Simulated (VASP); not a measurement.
# How the atoms sit in EuS

EuS in the cubic space group Fm3̄m, with a = 5.721 Å. This is the relaxed structure, by PBEsol in VASP.

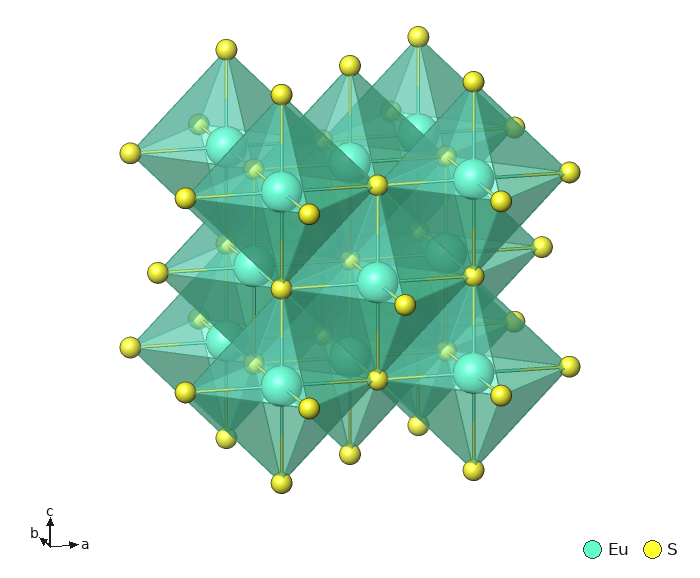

The Eu atoms sit inside the shaded polyhedra. Thin lines mark the conventional cell. Atoms beyond the cell are drawn where they complete the neighbours of those inside.

Each Eu has six S neighbours, 2.86 Å away, at the corners of a regular octahedron. The EuS₆ octahedra share edges and corners with one another. Each S is bound to six Eu. The bonds link all atoms into one three-dimensional net.

The conventional cell holds 4 formula units in 187.2 Å³, which makes a density of 6.53 g/cm³.

Measured cost: 3.4 min on 4 MPI ranks of Intel Xeon Platinum 8259CL at 2.50GHz (Skylake/Cascade Lake), shared host (VASP, cell relaxation, PBEsol, spin-polarised, EuS, 2 atoms, k-mesh 10×10×10, cutoff 340 eV).
